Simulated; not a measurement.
**SrTl: geometry relaxation**

The run: geometry relaxation of SrTl (Pm-3m, 2 atoms in the cell). Method and program: DFT LDA, scalar-relativistic, plane waves, PAW, no spin polarisation.

The structure derives from an entry of the Crystallography Open Database. It belongs to a series of runs on one base structure; here: relaxed again at 2 GPa on a finer mesh. Figures and captions count atoms from 1; the log counts them from 0 in places.

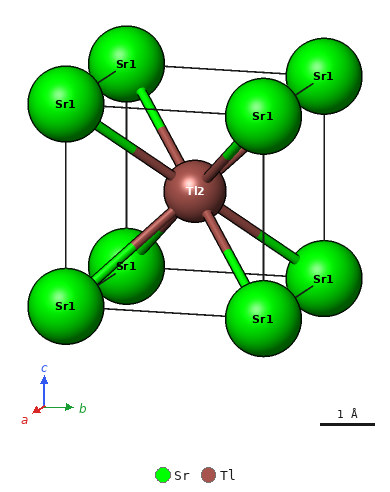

The structure as given in the input (ball-and-stick view of the cell of the calculation, seen slightly off an axis; atoms are numbered from 1 in the order of the input). An atom can appear more than once, as a periodic image. Near neighbours in the periodic cell (some may lie outside the picture): Sr has 8 Tl at 3.37 Å; Tl has 8 Sr at 3.37 Å.

## Input
```yaml
crystal:
  lattice:
    - [3.8882695995, 0.0, 0.0]
    - [0.0, 3.8882695995, 0.0]
    - [0.0, 0.0, 3.8882695995]
  atoms:
    - { symbol: Sr, position: [0.0, 0.0, 0.0] }
    - { symbol: Tl, position: [0.5, 0.5, 0.5] }
basis:
  ecutwfc: 420
kpoints:
  mp_grid: { grid: [12, 12, 12] }
hamiltonian:
  xc: lda
scf:
  occupations: { method: fermi_dirac, width: 0.15 }
output:
  forces: true
  stress: true
  eigenvalues: true
relax:
  adjacent_minimum: "off"
  f_tol: 0.001
  max_steps: 60
  cell: { stress_tol: 0.02, p_target: 2.0 }
```

Machine: 1 thread of Arm Neoverse V1, 24 GiB of memory available, shared host.

Command:
```bash
dft run input.yaml --threads 1 --pin off --max-ram 3072MiB --backend cpu --events-out ev --progress --plain --runs-dir out
```

## What the program printed
```
Engine: dft, aarch64-unknown-linux-gnu
Pseudopotentials: kind: paw
Pseudopotential: Sr, paw, valence charge 10, recommended cutoff 420 eV (normal), Sr.paw
Pseudopotential: Tl, paw, valence charge 13, recommended cutoff 420 eV (normal), Tl.paw
Functional definition: SPW92
  exchange = slater_x
  correlation = pw_c
Crystal: 2 atoms, lattice volume = 58.785 Å³
Basis set: ecut = 420 eV, 1189 PW (Γ)
Bands: 16, of which v1, the nominal top of the filled ones, is band 12 counted from 1 (11 counted from 0)
Symmetry: 48 space group operations
Space group: Pm-3m (ITA 221), of the structure as read, at distance tolerance 3.9e-5 Å
k-points: 84 of 1728
Non-local potential: Sr, projectors of the file, l = 0: 3, l = 1: 2, l = 2: 2
Non-local potential: Tl, projectors of the file, l = 0: 2, l = 1: 2, l = 2: 2, l = 3: 1
PAW form: soft (Blöchl's): semilocal exchange-correlation on the pseudo side does not see the compensation charge
PAW frozen core: Sr, regenerated for the run's functional, and the local potential with it (the file was generated under x = pbe(κ = 0.804, μ = 0.2195149727645171), c = pbe(β = 0.06672455060314922))
PAW frozen core: Tl, regenerated for the run's functional, and the local potential with it (the file was generated under x = pbe(κ = 0.804, μ = 0.2195149727645171), c = pbe(β = 0.06672455060314922))
PAW one-centre angular grid: Sr, 110 points (default); XC on 64 Gauss nodes
PAW one-centre angular grid: Tl, 590 points (default); XC on 64 Gauss nodes
Initial density: superposition of atomic densities (neutral atoms: chi_scale 0, normalization atom), corrected by the library's trained network
Initial wavefunctions: pseudopotential atomic-orbital guess
Functional: x = slater, c = lda
SCF iter   1: F=—  HF=-14591.989305 eV  |F-HF|=—  |Δ(HF+E_count)|=         —  Δρ=4.58e-3  dr2=5.73e-3  ethr=1.77e-3  ⟨swp⟩=7.9  Hψ=8511  notcnv=0
preconditioner: auto → Kerker (q_TF=auto, 2.333 Å⁻¹)  [metal: Δε(μ)=0.101 eV  Ē_g=14.204 eV  σ=0.150 eV  W_gap=0.16  n_scr=18 (ndim 8)  ℏωp=22.2 eV  f_vac=0.000  D(μ)=1.11/eV (n_scr^D=6)]
SCF iter   2: F=—  HF=-14591.988353 eV  |F-HF|=—  |Δ(HF+E_count)|=   9.52e-4  Δρ=2.40e-3  dr2=1.65e-3  ethr=2.49e-5  ⟨swp⟩=2.3  Hψ=2742  notcnv=0
SCF iter   3: F=—  HF=-14591.987957 eV  |F-HF|=—  |Δ(HF+E_count)|=   3.95e-4  Δρ=3.84e-4  dr2=1.22e-4  ethr=7.18e-6  ⟨swp⟩=2.0  Hψ=1914  notcnv=0
SCF iter   4: F=—  HF=-14591.987931 eV  |F-HF|=—  |Δ(HF+E_count)|=   2.65e-5  Δρ=1.49e-4  dr2=2.12e-5  ethr=5.30e-7  ⟨swp⟩=2.1  Hψ=1928  notcnv=0
SCF iter   5: F=—  HF=-14591.987926 eV  |F-HF|=—  |Δ(HF+E_count)|=   4.97e-6  Δρ=5.68e-5  dr2=3.53e-6  ethr=9.21e-8  ⟨swp⟩=2.2  Hψ=1756  notcnv=0
SCF iter   6: F=—  HF=-14591.987925 eV  |F-HF|=—  |Δ(HF+E_count)|=   1.09e-6  Δρ=1.60e-5  dr2=3.28e-7  ethr=1.54e-8  ⟨swp⟩=2.2  Hψ=1998  notcnv=0
SCF iter   7: F=-14591.987925 eV  HF=-14591.987925 eV  |F-HF|=4.32e-8  |Δ(HF+E_count)|=   1.02e-7  Δρ=6.16e-6  dr2=4.77e-8  ethr=4.35e-10  ⟨swp⟩=6.2  Hψ=6592  notcnv=0
SCF 1 converged in 7 iterations: F = -14591.987925 eV  dr2 = 4.77e-8
  greatest PAW one-centre occupation: 0.987 electrons in one spin orbital (limit 2), on the Sr atom at site 0 (counted from 0), in its partial waves of l = 0
relax step   1: F+E_penalty+E_count = -14591.98792461 eV  Δ(F+E_penalty+E_count) = +0.000e0 eV  max|allowed force component| = 2.169e-29 eV/Å  Δτ_max = 0.0000 Å  P = +1.953 GPa  Ω = 58.785 Å³  (7 SCF iters, dr2 threshold 1.00e-7 eV, accepted)
Crystal: 2 atoms, lattice volume = 58.719 Å³
Initial density: handed on by an earlier stage of this run
Initial wavefunctions: those handed on with the density
iter 1 solved again at ethr=9.41e-9 eV; its pass at ethr=3.10e-3 eV (dr2=2.16e-6 eV) is discarded
SCF iter   1: F=—  HF=-14591.987112 eV  |F-HF|=—  |Δ(HF+E_count)|=         —  Δρ=4.75e-5  dr2=2.71e-6  ethr=9.41e-9  ⟨swp⟩=2.2  Hψ=8584  notcnv=0
preconditioner: auto → Kerker (q_TF=auto, 2.334 Å⁻¹)  [metal: Δε(μ)=0.096 eV  Ē_g=14.226 eV  σ=0.150 eV  W_gap=0.16  n_scr=18 (ndim 8)  ℏωp=22.2 eV  f_vac=0.000  D(μ)=1.12/eV (n_scr^D=6)]
SCF iter   2: F=—  HF=-14591.987111 eV  |F-HF|=—  |Δ(HF+E_count)|=   7.39e-7  Δρ=2.64e-5  dr2=8.56e-7  ethr=9.41e-9  ⟨swp⟩=2.3  Hψ=1993  notcnv=0
SCF iter   3: F=—  HF=-14591.987111 eV  |F-HF|=—  |Δ(HF+E_count)|=   3.33e-7  Δρ=6.21e-6  dr2=4.57e-8  ethr=3.72e-9  ⟨swp⟩=2.3  Hψ=1944  notcnv=0
SCF iter   4: F=-14591.987111 eV  HF=-14591.987111 eV  |F-HF|=3.49e-10  |Δ(HF+E_count)|=   1.81e-8  Δρ=1.11e-6  dr2=8.61e-10  ethr=2.41e-11  ⟨swp⟩=3.4  Hψ=5831  notcnv=0
SCF 2 converged in 4 iterations: F = -14591.987111 eV  dr2 = 8.61e-10
relax step   2: F+E_penalty+E_count = -14591.98711110 eV  Δ(F+E_penalty+E_count) = +8.135e-4 eV  max|allowed force component| = 4.470e-30 eV/Å  Δτ_max = 0.0000 Å  P = +2.002 GPa  Ω = 58.719 Å³  energy of the carried Pulay correction = +8.279e-6 eV  (4 SCF iters, dr2 threshold 5.54e-9 eV, accepted)
Initial wavefunctions: pseudopotential atomic-orbital guess (no wavefunctions were taken with the density)
iter 1 solved again at ethr=2.86e-6 eV; its pass at ethr=3.10e-3 eV (dr2=6.58e-4 eV) is discarded
SCF iter   1: F=—  HF=-14591.987103 eV  |F-HF|=—  |Δ(HF+E_count)|=         —  Δρ=4.23e-6  dr2=4.81e-9  ethr=2.86e-6  ⟨swp⟩=3.2  Hψ=12008  notcnv=0
eigensolver tolerance schedule: the retry pair's looser diagonalisation over-reported the residual by 136791.57 of it (diagonalisation noise at an unbounded share of the residual, at the tolerance the schedule requests for it); recorded, not acted on — ethr = c·dr2/N_el stays at c = 1.0e-1
preconditioner: auto → Kerker (q_TF=auto, 2.334 Å⁻¹)  [metal: Δε(μ)=0.096 eV  Ē_g=14.227 eV  σ=0.150 eV  W_gap=0.16  n_scr=18 (ndim 8)  ℏωp=22.2 eV  f_vac=0.000  D(μ)=1.12/eV (n_scr^D=6)]
SCF iter   2: F=—  HF=-14591.987104 eV  |F-HF|=—  |Δ(HF+E_count)|=   1.83e-6  Δρ=2.11e-6  dr2=1.15e-9  ethr=2.09e-11  ⟨swp⟩=4.0  Hψ=4123  notcnv=0
SCF iter   3: F=—  HF=-14591.987104 eV  |F-HF|=—  |Δ(HF+E_count)|=  1.09e-10  Δρ=1.43e-6  dr2=5.94e-10  ethr=5.00e-12  ⟨swp⟩=1.0  Hψ=1344  notcnv=0
SCF iter   4: F=—  HF=-14591.987104 eV  |F-HF|=—  |Δ(HF+E_count)|=  1.07e-10  Δρ=5.70e-7  dr2=7.81e-11  ethr=2.58e-12  ⟨swp⟩=2.0  Hψ=2307  notcnv=0
SCF iter   5: F=—  HF=-14591.987104 eV  |F-HF|=—  |Δ(HF+E_count)|=  1.09e-11  Δρ=3.73e-7  dr2=3.04e-11  ethr=1.00e-12  ⟨swp⟩=1.0  Hψ=1344  notcnv=0
SCF iter   6: F=—  HF=-14591.987104 eV  |F-HF|=—  |Δ(HF+E_count)|=  1.27e-11  Δρ=2.07e-7  dr2=8.92e-12  ethr=1.00e-12  ⟨swp⟩=1.0  Hψ=1344  notcnv=0
SCF iter   7: F=-14591.987104 eV  HF=-14591.987104 eV  |F-HF|=7.28e-12  |Δ(HF+E_count)|=  1.82e-12  Δρ=1.04e-7  dr2=2.29e-12  ethr=1.00e-12  ⟨swp⟩=5.2  Hψ=4910  notcnv=0
SCF 3 converged in 7 iterations: F = -14591.987104 eV  dr2 = 2.29e-12
relax step   3: F+E_penalty+E_count = -14591.98710440 eV  Δ(F+E_penalty+E_count) = +6.698e-6 eV  max|allowed force component| = 7.231e-30 eV/Å  Δτ_max = 0.0000 Å  P = +2.002 GPa  Ω = 58.719 Å³  stress off target by 2.44e-3 GPa  SCF on the basis re-selected at this cell (its energy is not comparable with the rows above)  (7 SCF iters)
```

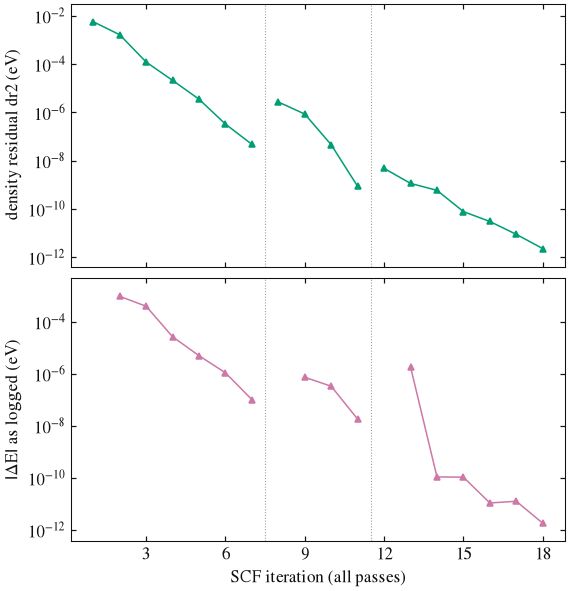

Convergence of the self-consistent field: density residual dr2 and size of the energy change against the SCF iteration. The dotted lines part the SCF passes of the relaxation: geometry steps, rejected trials and re-solves on a re-selected basis. The passes take 7, 4 and 7 iterations.

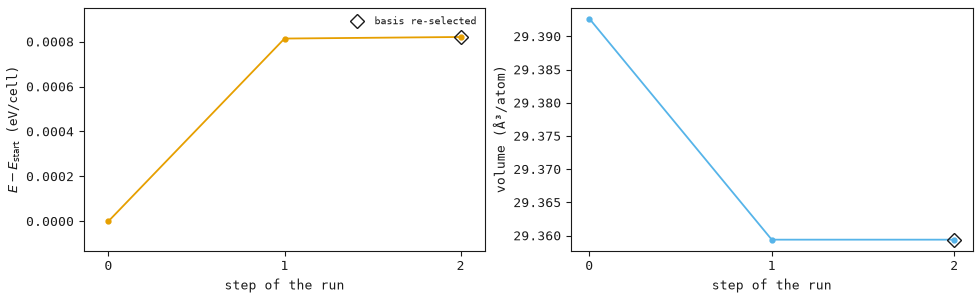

Progress of the relaxation, step by step (the first geometry is step 0 here and step 1 in the log). The atoms keep their places relative to the cell (all moves are under 0.005 Å). Cell: a = b = c 3.888 → 3.887 Å (0.0 %). Volume −0.1 %. The space group stays Pm-3m (No. 221). After 1 geometry step the energy has risen by 0.8 meV per cell of the calculation. With the target pressure of 2 GPa, the enthalpy E + pV changes by next to nothing (0.0 meV per cell of the calculation). All forces vanish by symmetry, so only the cell relaxes. Pressure: 1.95 GPa at the start and 2.00 GPa at the end. A last SCF at the same geometry on a re-selected plane-wave basis shifts the energy by +0.0 meV per cell of the calculation.

```
basis re-selected at this cell: Δ(F+E_penalty+E_count) = +6.698e-6 eV, ΔP = +0.000 GPa vs the last step (what re-selecting the basis moved, of the pressure what is left beyond the Pulay correction that the steps carried, after the strain that the cell walked since its last selection, with what the two solves' SCF thresholds leave and, on support functions, any second-order correction that the steps lacked; it is no measure of the basis error at this ecutwfc). This SCF's stress stands 2.44e-3 GPa from its target on what of the cell is left free (relax.cell.stress_tol is 2.00e-2 GPa) and its largest allowed force component is 7.23e-30 eV/Å (relax.f_tol is 1.00e-3 eV/Å): within both
SCF converged after 7 iterations
Free energy (F): -14591.987104 eV
Harris-Foulkes:  -14591.987104 eV  (|F-HF|=7.28e-12)
Internal energy: -14591.905568 eV  (E = F + TS)
E sigma→0 (E₀):  -14591.946336 eV
Entropy (-TS):   -0.081537 eV (-40.768 meV/atom)
Fermi energy:    10.066054 eV
--- Per-component energies (eV) ---
  E_band       = -75.890390
  E_kinetic    = 581.760476
  E_local      = -1508.140129  (includes V_loc(G=0)·N_el)
  E_nonlocal   = 527.031247
  E_hartree    = 474.593034
  E_xc         = -401.280640
  E_vxc        = -306.058471  (∫ρ·V_xc dr)
  E_paw        = -12465.999590  (= ΣΔE_a)
  E_vpaw       = -319.669601  (= ΣTr[D̂ρ^β])
  E_aug_tail   = 0.000031  (compensation charges beyond the density's cutoff)
  E_ewald      = -1800.022572
  E_core_change = 0.152575  (= ΣΔE_core)
  E_smearing   = -0.081537  (= −TS)
  E_closure    = 0.000000  (closes the sum)
  Σ components = -14591.987104   (vs F -14591.987104, Δ=0.00e0)
--- Forces (eV/Å), atoms counted from 1 ---
  atom   1  Sr     0.00000000    -0.00000000     0.00000000
  atom   2  Tl     0.00000000     0.00000000     0.00000000
  max |Σ_I F_I| component: 1.50e-29 eV/Å
--- Stress (GPa, compression-positive) ---
        2.002445      -0.000000       0.000000
       -0.000000       2.002445       0.000000
        0.000000       0.000000       2.002445
  P = ⅓ Tr σ = 2.0024 GPa (20.024 kbar)
--- Band table (eV; the first three rows and the last of 84) ---
  k-point 0: bands = ["-25.3974", "-7.3754", "-7.3754", "-7.3754", "-1.5135", "-1.5135", "-1.3364", "-1.3364", "-1.3364", "1.7032", "11.2409", "11.2409", "13.2233", "13.2233", "13.2233", "15.4705"]
  k-point 1: bands = ["-25.3961", "-7.4006", "-7.3743", "-7.3743", "-1.5117", "-1.4985", "-1.3378", "-1.3378", "-1.3355", "1.7868", "10.9993", "11.2593", "12.9728", "13.0515", "13.0515", "15.4967"]
  k-point 2: bands = ["-25.3925", "-7.4683", "-7.3712", "-7.3712", "-1.5069", "-1.4576", "-1.3415", "-1.3415", "-1.3331", "2.0299", "10.1728", "11.3112", "12.6747", "12.6747", "13.0323", "15.4850"]
  k-point 83: bands = ["-25.3425", "-7.6266", "-7.6266", "-7.6266", "-1.3901", "-1.3901", "-1.3901", "-1.1633", "-1.1633", "5.4018", "8.3185", "8.3185", "8.3185", "15.0329", "15.0329", "15.0329"]
--- Relaxed structure (2 steps of the walk, 2 accepted, 1 SCFs on fresh bases) ---
  F+E_penalty+E_count = -14591.98710440 eV   max|allowed force component| = 7.231e-30 eV/Å   (the final SCF, on the basis selected at the relaxed cell)
  cell:  # Å, volume = 58.7188 Å³
    - [3.886801062325375, -6.419766481290786e-35, 3.209883240645393e-35]
    - [-6.419766481290786e-35, 3.886801062325375, 0.0]
    - [4.81482486096809e-35, 0.0, 3.886801062325375]
  atoms:
    - { symbol: Sr, position: [-4.045647526186686e-39, -3.224726600846667e-38, -3.9272747722381812e-90] }
    - { symbol: Tl, position: [0.5, 0.5, 0.5] }
```

## Trajectory as extended XYZ (Å, eV, eV/Å), 3 frames, from step=1 to step=3
```
2
Lattice="3.8883 0.0000 0.0000 0.0000 3.8883 0.0000 0.0000 0.0000 3.8883" Properties=species:S:1:pos:R:3:forces:R:3 step=1 energy=-14591.98792 pressure_GPa=1.95
Sr    0.0000    0.0000    0.0000    0.0000   0.0000   0.0000
Tl    1.9441    1.9441    1.9441    0.0000   0.0000   0.0000
2
Lattice="3.8868 0.0000 0.0000 0.0000 3.8868 0.0000 0.0000 0.0000 3.8868" Properties=species:S:1:pos:R:3:forces:R:3 step=2 energy=-14591.98711 pressure_GPa=2.00
Sr    0.0000    0.0000    0.0000    0.0000   0.0000   0.0000
Tl    1.9434    1.9434    1.9434    0.0000   0.0000   0.0000
2
Lattice="3.8868 0.0000 0.0000 0.0000 3.8868 0.0000 0.0000 0.0000 3.8868" Properties=species:S:1:pos:R:3:forces:R:3 step=3 energy=-14591.98710 pressure_GPa=2.00
Sr    0.0000    0.0000    0.0000    0.0000   0.0000   0.0000
Tl    1.9434    1.9434    1.9434    0.0000   0.0000   0.0000
```

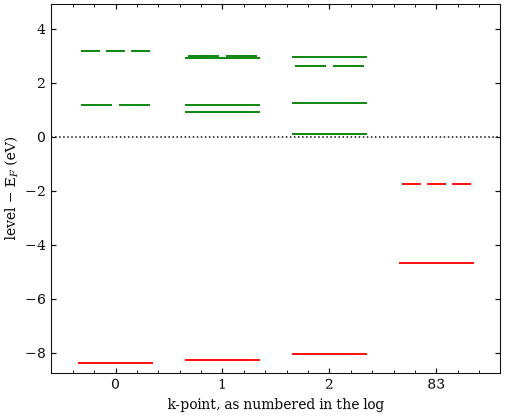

Kohn–Sham levels near the Fermi level (dotted) at the few k-points that the log prints; levels within 0.02 eV of each other stand side by side. The system is metallic on the full mesh.

## Results in brief

| quantity | value |
| --- | --- |
| outcome | converged |
| space group (tolerance 0.01 Å) | Pm-3m (221) |
| electrons treated | 23 |
| free energy | −14591.9871 eV |
| Fermi energy | 10.066 eV |
| gap on the k-point mesh | none (metallic) |
| pressure | 2.00 GPa |
| final volume | 58.72 Å³ |
| largest force (length of the vector) at the end | under 0.001 eV/Å |
| final cell | a = 3.887 Å, b = 3.887 Å, c = 3.887 Å, α = 90.00°, β = 90.00°, γ = 90.00° |
| wall time | 15 s |
| peak memory | 0.36 GiB |

Results for this metal are sensitive to the k-point mesh. Spin–orbit coupling is left out, which matters for Tl.
